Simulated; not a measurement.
# Magnetic order in a calculation of EuPd₂Si₂

EuPd₂Si₂ in the tetragonal space group I4/mmm. Collinear spins, LDA+U. Red arrows stand for moments up, blue ones for moments down; the arrows' direction in space is only a way to draw them. Other atoms are drawn small. Thin lines mark a cell that repeats in the calculation.

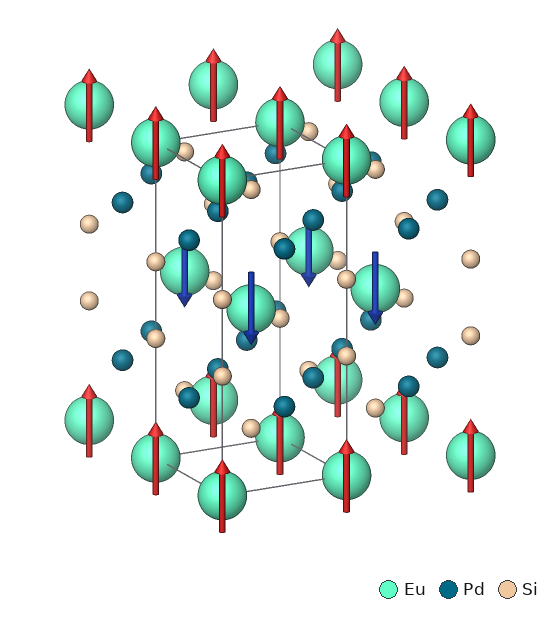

The Eu atoms carry 6.88 μB each, as the program attributes them to the atoms. Counted once each, as many moments point up as down, so the order is antiferromagnetic; the picture shows some atoms more than once. Seen from any one Eu atom, all four Eu at 4.24 Å are parallel; all eight Eu at 5.81 Å are antiparallel; all four Eu at 5.99 Å are parallel. Whether this order is the lowest in energy takes runs of other orders to tell.

The run (SCF and magnetic anisotropy, from a saved state, LDA+U, spin-polarised, EuSi2Pd2, 10 atoms, k-mesh 6×12×12, cutoff 420 eV) took 8 min on 4 threads of Intel Xeon Platinum 8488C (Sapphire Rapids), shared host. The earlier runs whose files it reads are not counted.
